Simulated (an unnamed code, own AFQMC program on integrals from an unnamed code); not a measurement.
# The sulfur atom (singlet): AFQMC on the coupled-cluster ladder, cc-pVDZ

Aim: compute the sulfur atom (singlet) with auxiliary-field quantum Monte Carlo on the same integrals as coupled cluster, and set the energies side by side.

The runs use the unnamed code, Gaussian basis, and an in-house AFQMC program on its integrals; all values are calculated; cc-pVDZ, frozen cores.

Plan: Full CI; PBE (unrestricted); r2SCAN (unrestricted); PBE0 (unrestricted); B3LYP (unrestricted); wB97M-V (unrestricted); B2PLYP (unrestricted); CCSD(T) on RHF; Full CI; CCSDT(Q) on RHF; CCSDTQ on RHF; Phaseless AFQMC, CISD trial on RHF; Phaseless AFQMC, single-determinant trial on RHF; Free-projection AFQMC, CISD trial on RHF; Phaseless AFQMC, single-determinant trial on RHF; Phaseless AFQMC, CISD trial on RHF; UHF; CCSD(T) on UHF; Full CI; CCSDT(Q) on UHF; CCSDTQ on UHF; Phaseless AFQMC, CISD trial on UHF; Phaseless AFQMC, single-determinant trial on UHF; Phaseless AFQMC, single-determinant trial on UHF; Phaseless AFQMC, CISD trial on UHF.

1 further run of the same task is left out (it didn't finish).

## (1) The atom

A free atom, in its lowest state of this spin that the program finds.

1 atom, charge 0, spin multiplicity 1.

## (2) Full CI

File in.yaml:

```yaml
crystal:
  periodic: [false, false, false]
  atoms:
    - {symbol: S, position_ang: [0.000000, 0.000000, 0.000000]}
basis:
  gaussian: {orbitals: cc-pVDZ}
correlation: {method: fci, electrons: outside_noble_gas}
```

The run is started by

```
> dft run in.yaml --threads 1 --pin off --events-out ev --progress --plain --max-ram 1382MiB
```

Log, shortened:

```text
Functional definition: HF
  name "HF"
  cite "Fock, Z. Phys. 61, 126 (1930) doi:10.1007/BF01340294"
  parent pbe
[...]
129 factors; integrals over basis functions are off by at most 2.7e-8 eV
[...]
mean field -10814.16195446 eV, -397.4131217241 hartree, gradient 4.1e-7 eV, S^2 0.000000; 3 other end points of the search recorded, 0 dependent functions left out; unrestricted orbitals would lower it
unrestricted determinant -10815.91182831 eV, -397.4774284021 hartree, S^2 1.0199
5 core orbitals not correlated: weight in the atoms' cores, before any rotation towards them, 1.000 or more for the frozen orbitals, at most 0.000 for the correlated occupied ones
reference -10814.16195446 eV, -397.4131217241 hartree; 3, 3 occupied and 10, 10 virtual orbitals, 129 factors
state -10817.94062207 eV, -397.5519851977 hartree
Total energy: -10817.94062207 eV, -397.5519851977 hartree
```

Run time: 1.1 s. Hardware: 1 thread of Arm Neoverse V2, shared host.

From the report: 10,280 determinants, symmetry Ag.

## (3) PBE (unrestricted)

File in.yaml:

```yaml
crystal:
  periodic: [false, false, false]
  atoms:
    - {symbol: S, position_ang: [0.000000, 0.000000, 0.000000]}
basis:
  gaussian: {orbitals: cc-pVDZ}
magnetization: {spin_polarized: true, initial_magnetization: 0}
hamiltonian: {xc: {name: PBE}}
output: {orbitals: {seedname: orbitals}}
```

Same command.

Log, shortened:

```text
Functional definition: PBE
  name "PBE"
  cite "Perdew, Burke & Ernzerhof, Phys. Rev. Lett. 77, 3865 (1996) doi:10.1103/PhysRevLett.77.3865"
  parent pbe
[...]
103 factors; integrals over basis functions are off by at most 3.5e-5 eV
[...]
mean field -10827.82073110 eV, -397.9150725074 hartree, gradient 1.6e-5 eV, S^2 1.005643; 8 other end points of the search recorded, 0 dependent functions left out
reference -10827.82074922 eV, -397.9150731735 hartree; 8, 8 occupied and 10, 10 virtual orbitals, 103 factors
Total energy: -10827.82074922 eV, -397.9150731735 hartree
```

Run time: 1 s. Hardware: 1 thread of Arm Neoverse V2, shared host.

From the report: ⟨S²⟩ of the determinant 1.006 (pure singlet: 0.00). The determinant is far from a pure spin state, so its energy mixes those of several spin states (harmless only where they are near-degenerate, as at dissociation).

## (4) r2SCAN (unrestricted)

Changes to in.yaml since step 3:

```diff
@@ -7,3 +7,2 @@
 magnetization: {spin_polarized: true, initial_magnetization: 0}
-hamiltonian: {xc: {name: PBE}}
-output: {orbitals: {seedname: orbitals}}
+hamiltonian: {xc: {name: r2SCAN}}
```

Same command.

Log, shortened:

```text
Functional definition: r2SCAN
  name "r2SCAN"
  cite "Furness, Kaplan, Ning, Perdew & Sun, J. Phys. Chem. Lett. 11, 8208 (2020) doi:10.1021/acs.jpclett.0c02405"
  cite "Furness, Kaplan, Ning, Perdew & Sun, J. Phys. Chem. Lett. 11, 9248 (2020) doi:10.1021/acs.jpclett.0c03077"
  parent r2scan
[...]
103 factors; integrals over basis functions are off by at most 3.5e-5 eV
[...]
mean field -10831.84149491 eV, -398.0628328521 hartree, gradient 4.1e-5 eV, S^2 1.011157; 6 other end points of the search recorded, 0 dependent functions left out
reference -10831.84149959 eV, -398.0628330239 hartree; 8, 8 occupied and 10, 10 virtual orbitals, 103 factors
Total energy: -10831.84149959 eV, -398.0628330239 hartree
```

It took 2.8 s on 1 thread of Arm Neoverse V2, shared host.

From the report: ⟨S²⟩ of the determinant 1.011 (pure singlet: 0.00). The determinant is far from a pure spin state, so its energy mixes those of several spin states (harmless only where they are near-degenerate, as at dissociation).

## (5) PBE0 (unrestricted)

Changes to in.yaml since step 4:

```diff
@@ -7,2 +7,3 @@
 magnetization: {spin_polarized: true, initial_magnetization: 0}
-hamiltonian: {xc: {name: r2SCAN}}
+hamiltonian: {xc: {name: PBE0}}
+output: {orbitals: {seedname: orbitals}}
```

The command is unchanged.

Log, shortened:

```text
Functional definition: PBE0
  name "PBE0"
  cite "Adamo & Barone, J. Chem. Phys. 110, 6158 (1999) doi:10.1063/1.478522"
  cite "Perdew, Burke & Ernzerhof, Phys. Rev. Lett. 77, 3865 (1996) doi:10.1103/PhysRevLett.77.3865"
  parent pbe
[...]
103 factors; integrals over basis functions are off by at most 3.5e-5 eV
[...]
mean field -10828.82329250 eV, -397.9519159593 hartree, gradient 1.1e-5 eV, S^2 1.008084; 4 other end points of the search recorded, 0 dependent functions left out
reference -10828.82330609 eV, -397.9519164587 hartree; 8, 8 occupied and 10, 10 virtual orbitals, 103 factors
Total energy: -10828.82330609 eV, -397.9519164587 hartree
```

Wall time 0.54 s (1 thread of Arm Neoverse V2, shared host).

From the report: ⟨S²⟩ of the determinant 1.008 (pure singlet: 0.00). The determinant is far from a pure spin state, so its energy mixes those of several spin states (harmless only where they are near-degenerate, as at dissociation).

## (6) B3LYP (unrestricted)

Changes to in.yaml since step 5:

```diff
@@ -7,3 +7,2 @@
 magnetization: {spin_polarized: true, initial_magnetization: 0}
-hamiltonian: {xc: {name: PBE0}}
-output: {orbitals: {seedname: orbitals}}
+hamiltonian: {xc: {name: B3LYP}}
```

Launched as before.

Log, shortened:

```text
Functional definition: B3LYP
  name "B3LYP"
  cite "Stephens, Devlin, Chabalowski & Frisch, J. Phys. Chem. 98, 11623 (1994) doi:10.1021/j100096a001"
  cite "Becke, Phys. Rev. A 38, 3098 (1988) doi:10.1103/PhysRevA.38.3098"
  cite "Lee, Yang & Parr, Phys. Rev. B 37, 785 (1988) doi:10.1103/PhysRevB.37.785"
  cite "Vosko, Wilk & Nusair, Can. J. Phys. 58, 1200 (1980) doi:10.1139/p80-159"
[...]
103 factors; integrals over basis functions are off by at most 3.5e-5 eV
[...]
mean field -10833.16284680 eV, -398.1113916386 hartree, gradient 2.5e-5 eV, S^2 1.006127; 5 other end points of the search recorded, 0 dependent functions left out
reference -10833.16298393 eV, -398.1113966779 hartree; 8, 8 occupied and 10, 10 virtual orbitals, 103 factors
Total energy: -10833.16298393 eV, -398.1113966779 hartree
```

Run time: 0.78 s. Hardware: 1 thread of Arm Neoverse V2, shared host.

From the report: ⟨S²⟩ of the determinant 1.006 (pure singlet: 0.00). The determinant is far from a pure spin state, so its energy mixes those of several spin states (harmless only where they are near-degenerate, as at dissociation).

## (7) wB97M-V (unrestricted)

Changes to in.yaml since step 6:

```diff
@@ -7,2 +7,3 @@
 magnetization: {spin_polarized: true, initial_magnetization: 0}
-hamiltonian: {xc: {name: B3LYP}}
+hamiltonian: {xc: {name: wB97M-V}}
+output: {orbitals: {seedname: orbitals}}
```

Launched as before.

Log, shortened:

```text
Functional definition: wB97M-V
  name "wB97M-V"
  cite "Mardirossian & Head-Gordon, J. Chem. Phys. 144, 214110 (2016) doi:10.1063/1.4952647"
  cite "Becke, J. Chem. Phys. 107, 8554 (1997) doi:10.1063/1.475007"
  cite "Vydrov & Van Voorhis, J. Chem. Phys. 133, 244103 (2010) doi:10.1063/1.3521275"
  # Of w^i u^j: cxij and so on, Table III.
[...]
  gx(w, u) = 1 - cx + cx01*u + cx10*w
[...]
103 factors; integrals over basis functions are off by at most 3.5e-5 eV
35 factors; integrals over basis functions are off by at most 1.1e-4 eV
[...]
mean field -10831.95326620 eV, -398.0669403711 hartree, gradient 2.1e-5 eV, S^2 1.003130; 4 other end points of the search recorded, 0 dependent functions left out
reference -10831.95328504 eV, -398.0669410635 hartree; 8, 8 occupied and 10, 10 virtual orbitals, 103 factors
Total energy: -10831.95328504 eV, -398.0669410635 hartree
```

Wall time 2 s (1 thread of Arm Neoverse V2, shared host).

From the report: ⟨S²⟩ of the determinant 1.003 (pure singlet: 0.00). The determinant is far from a pure spin state, so its energy mixes those of several spin states (harmless only where they are near-degenerate, as at dissociation).

## (8) B2PLYP (unrestricted)

File in.yaml:

```yaml
crystal:
  periodic: [false, false, false]
  atoms:
    - {symbol: S, position_ang: [0.000000, 0.000000, 0.000000]}
basis:
  gaussian: {orbitals: cc-pVDZ}
magnetization: {spin_polarized: true, initial_magnetization: 0}
hamiltonian: {xc: {name: B2PLYP}}
correlation: {electrons: outside_noble_gas}
```

Launched as before.

Log, shortened:

```text
Functional definition: B2PLYP
  name "B2PLYP"
  cite "Grimme, J. Chem. Phys. 124, 034108 (2006) doi:10.1063/1.2148954"
  cite "Becke, Phys. Rev. A 38, 3098 (1988) doi:10.1103/PhysRevA.38.3098"
  cite "Lee, Yang & Parr, Phys. Rev. B 37, 785 (1988) doi:10.1103/PhysRevB.37.785"
[...]
103 factors; integrals over basis functions are off by at most 3.5e-5 eV
[...]
mean field -10828.24718893 eV, -397.9307445437 hartree, gradient 7.9e-6 eV, S^2 1.010709; 4 other end points of the search recorded, 0 dependent functions left out
5 core orbitals not correlated: weight in the atoms' cores, before any rotation towards them, 1.000 or more for the frozen orbitals, at most 0.000 for the correlated occupied ones
reference -10828.24727594 eV, -397.9307477411 hartree; 3, 3 occupied and 10, 10 virtual orbitals, 103 factors
second order -2.67227208 eV of doubles, -0.00000000 eV of singles
Total energy: -10828.96878940 eV, -397.9572628717 hartree
```

It took 0.48 s on 1 thread of Arm Neoverse V2, shared host.

From the report: ⟨S²⟩ of the determinant 1.011 (pure singlet: 0.00). The determinant is far from a pure spin state, so its energy mixes those of several spin states (harmless only where they are near-degenerate, as at dissociation).

## (9) CCSD(T) on RHF

File in.yaml:

```yaml
crystal:
  periodic: [false, false, false]
  atoms:
    - {symbol: S, position_ang: [0.000000, 0.000000, 0.000000]}
basis:
  gaussian: {orbitals: cc-pVDZ}
magnetization: {spin_polarized: false}
correlation: {method: ccsd_t, electrons: outside_noble_gas, hamiltonian_folder: ham}
```

The command is unchanged.

Log, shortened:

```text
Functional definition: HF
  name "HF"
  cite "Fock, Z. Phys. 61, 126 (1930) doi:10.1007/BF01340294"
  parent pbe
[...]
103 factors; integrals over basis functions are off by at most 3.5e-5 eV
[...]
mean field -10814.16195459 eV, -397.4131217290 hartree, gradient 4.1e-7 eV, S^2 0.000000; 4 other end points of the search recorded, 0 dependent functions left out; unrestricted orbitals would lower it
[...]
reference -10814.16195459 eV, -397.4131217290 hartree; 3, 3 occupied and 10, 10 virtual orbitals, 103 factors
second order -2.62650671 eV of doubles, -0.00000000 eV of singles
cycle   1  -3.10825772 eV  change   -4.8e-1 eV  update   6.2e-2
[...]
cycle  11  -3.51831552 eV  change    9.0e-7 eV  update   2.3e-7
perturbative correction -0.14193857 eV, -0.0052161463 hartree
Total energy: -10817.82220868 eV, -397.5476335858 hartree
```

Wall time 0.18 s (1 thread of Arm Neoverse V2, shared host).

From the report: correlation -3.6603 eV; T1 0.009; largest double amplitude 0.28.

This run also writes the integrals to the folder ham.

## (10) Full CI

File in.yaml:

```yaml
hamiltonian:
  integrals:
    folder: ../ham
correlation: {method: fci}
```

The command is unchanged.

Log:

```text
Functional definition: HF
  name "HF"
  cite "Fock, Z. Phys. 61, 126 (1930) doi:10.1007/BF01340294"
  parent pbe
  exchange = exact_x
  correlation = 0
reference -10814.16195459 eV, -397.4131217290 hartree; 3, 3 occupied and 10, 10 virtual orbitals, 103 factors
state -10817.94061130 eV, -397.5519848019 hartree
Total energy: -10817.94061130 eV, -397.5519848019 hartree
```

Wall time 1 s (1 thread of Arm Neoverse V2, shared host).

From the report: 10,280 determinants.

## (11) CCSDT(Q) on RHF

File in.yaml:

```yaml
crystal:
  periodic: [false, false, false]
  atoms:
    - {symbol: S, position_ang: [0.000000, 0.000000, 0.000000]}
basis:
  gaussian: {orbitals: cc-pVDZ}
magnetization: {spin_polarized: false}
correlation: {method: ccsdt_q, electrons: outside_noble_gas}
```

The command is unchanged.

Log, shortened:

```text
Functional definition: HF
  name "HF"
  cite "Fock, Z. Phys. 61, 126 (1930) doi:10.1007/BF01340294"
  parent pbe
[...]
129 factors; integrals over basis functions are off by at most 2.7e-8 eV
[...]
mean field -10814.16195446 eV, -397.4131217241 hartree, gradient 4.1e-7 eV, S^2 0.000000; 4 other end points of the search recorded, 0 dependent functions left out; unrestricted orbitals would lower it
[...]
reference -10814.16195446 eV, -397.4131217241 hartree; 3, 3 occupied and 10, 10 virtual orbitals, 129 factors
second order -2.62652099 eV of doubles, -0.00000000 eV of singles
cycle   1  -3.10827012 eV  change   -4.8e-1 eV  update   6.4e-2
[...]
cycle  13  -3.71651140 eV  change   -4.8e-7 eV  update   2.3e-7
perturbative correction -0.05556766 eV, -0.0020420740 hartree
Total energy: -10817.93403352 eV, -397.5517430729 hartree
```

Wall time 0.3 s (1 thread of Arm Neoverse V2, shared host).

From the report: correlation -3.7721 eV; T1 0.008; largest double amplitude 0.43.

## (12) CCSDTQ on RHF

Changes to in.yaml since step 11:

```diff
@@ -7,2 +7,2 @@
 magnetization: {spin_polarized: false}
-correlation: {method: ccsdt_q, electrons: outside_noble_gas}
+correlation: {method: ccsdtq, electrons: outside_noble_gas}
```

Launched as before.

Log, shortened:

```text
Functional definition: HF
  name "HF"
  cite "Fock, Z. Phys. 61, 126 (1930) doi:10.1007/BF01340294"
  parent pbe
[...]
129 factors; integrals over basis functions are off by at most 2.7e-8 eV
[...]
mean field -10814.16195446 eV, -397.4131217241 hartree, gradient 4.1e-7 eV, S^2 0.000000; 4 other end points of the search recorded, 0 dependent functions left out; unrestricted orbitals would lower it
[...]
5 core orbitals not correlated: weight in the atoms' cores, before any rotation towards them, 1.000 or more for the frozen orbitals, at most 0.000 for the correlated occupied ones
reference -10814.16195446 eV, -397.4131217241 hartree; 3, 3 occupied and 10, 10 virtual orbitals, 129 factors
second order -2.62652099 eV of doubles, -0.00000000 eV of singles
cycle   1  -3.10827012 eV  change   -4.8e-1 eV  update   6.4e-2
[...]
cycle  15  -3.77811413 eV  change   -4.5e-7 eV  update   1.6e-7
Total energy: -10817.94006859 eV, -397.5519648576 hartree
```

Run time: 0.84 s. Hardware: 1 thread of Arm Neoverse V2, shared host.

From the report: correlation -3.7781 eV; T1 0.007; largest double amplitude 0.49.

## (13) Phaseless AFQMC, CISD trial on RHF

It reads the integrals that the CCSD(T) run on this determinant wrote.

The run is started by

```
> afqmc ham --method phaseless --trial cisd --walkers 200 --populations 1 --least-time 40 --time-step 0.005 --steps-per-block 50 --equilibration-blocks 28 --max-blocks 300 --target-error 0.00029 --factor-cut 1e-05 --seed 3666 --release-times 0.24,0.51,0.99,1.62,2.4 --release-step 0.03 --release-every 4 --taylor-order 6
```

Log:

```text
orbitals 13  electrons 3 3  factors 69 of 103
reference energy -397.41312173 Eh
CCSD correlation -0.12929629 Eh in 11 cycles, weight of the determinant in the CISD state 0.8157
energy of the start -397.542418 Eh
 block  time / (1/Eh)  mean weight  energy / Eh
     1     0.250  1.0003  -397.541360
     2     0.500  1.0007  -397.541555
     3     0.750  0.9998  -397.542328
     4     1.000  0.9994  -397.542971
     5     1.250  0.9998  -397.542391
     6     1.500  1.0002  -397.543119
     7     1.750  0.9992  -397.545910
     8     2.000  1.0008  -397.545542
     9     2.250  0.9994  -397.545524
    10     2.500  1.0003  -397.548492
    17     4.250  0.9999  -397.543508
    25     6.250  1.0002  -397.546956
    33     8.250  0.9997  -397.547815
    41    10.250  1.0001  -397.546954
    49    12.250  1.0008  -397.549735
    57    14.250  0.9989  -397.550690
    65    16.250  1.0001  -397.549945
    73    18.250  1.0003  -397.549744
    81    20.250  1.0007  -397.548687
    89    22.250  0.9991  -397.551505
    97    24.250  1.0006  -397.549622
   105    26.250  1.0005  -397.549877
   113    28.250  0.9989  -397.549339
   121    30.250  0.9997  -397.548026
   129    32.250  0.9991  -397.548156
   137    34.250  1.0001  -397.551038
   145    36.250  1.0001  -397.550764
   153    38.250  0.9971  -397.550922
   161    40.250  1.0007  -397.551841
   169    42.250  0.9997  -397.550157
   177    44.250  0.9991  -397.553296
   185    46.250  0.9999  -397.552169
   193    48.250  1.0008  -397.547819
   201    50.250  0.9999  -397.552457
   209    52.250  1.0006  -397.549823
   217    54.250  0.9995  -397.551693
   225    56.250  1.0002  -397.553578
   233    58.250  0.9984  -397.553016
   241    60.250  1.0005  -397.549706
   249    62.250  1.0019  -397.550420
   257    64.250  1.0006  -397.552482
   265    66.250  1.0024  -397.548125
   273    68.250  1.0004  -397.558340
   281    70.250  0.9999  -397.553569
   289    72.250  1.0009  -397.554517
   297    74.250  0.9990  -397.551543
   305    76.250  0.9997  -397.546660
   313    78.250  0.9996  -397.555106
   321    80.250  1.0012  -397.551473
blocks merged  error / Eh  count
     1  0.000161  300
     2  0.000203  150
     4  0.000251  75
     8  0.000294  37
    16  0.000265  18
    32  0.000308  9
released: time / (1/Eh)  energy / Eh  error  mean overlap
  0.24  -397.550841  0.000357  0.9978
  0.51  -397.551022  0.000371  0.9977
  0.99  -397.551276  0.000334  0.9828
  1.62  -397.552049  0.000381  0.9946
  2.40  -397.552425  0.000579  0.9953
energy -397.550786 +/- 0.000294 Eh
```

Energy -10817.9080 ± 0.0080 eV. Caveats: constraint bias not in the error.

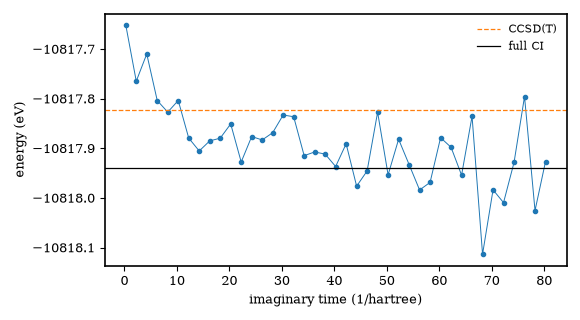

Block energies along the walk.

(Continued in part 2 of 3.)
